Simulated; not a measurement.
# How the lattice of PtTe takes up heat

PtTe in the trigonal space group R3̄m, with a = 3.964 Å and c = 19.831 Å. The phonons behind the curve were computed with PBEsol from force constants that density-functional perturbation theory gave on 3 × 3 × 3 wavevectors (a plane-wave cutoff of 420 eV and 12 × 12 × 12 k-points), at the computed lattice constants.

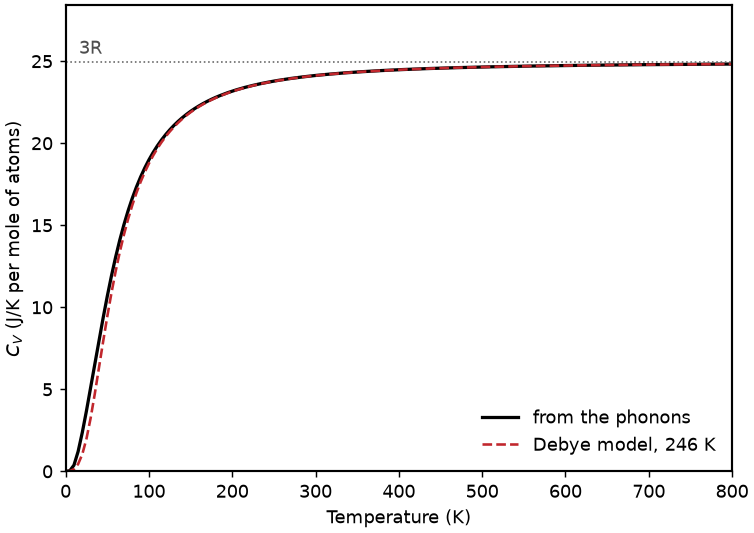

At 300 K the heat capacity is 24.1 J/K per mole of atoms, 97 % of the classical 3R = 24.9. It passes half of the classical value at 57 K. The highest phonon frequency is 184 cm⁻¹, which corresponds to 264 K: far below that temperature the stiffest modes are hardly excited. The dashed line is a Debye model with 246 K, taken from the second moment of the spectrum. It departs most near 30 K, where it is 1.8 J/K lower than the sum over the computed modes. All of this is harmonic, at constant volume.

The run (DFPT phonons, PBEsol, TePt, 4 atoms, k-mesh 12×12×12, cutoff 420 eV, q-mesh 3×3×3) took 16 s on 1 × NVIDIA GB200 with 16 threads of Arm Neoverse V2, shared host.
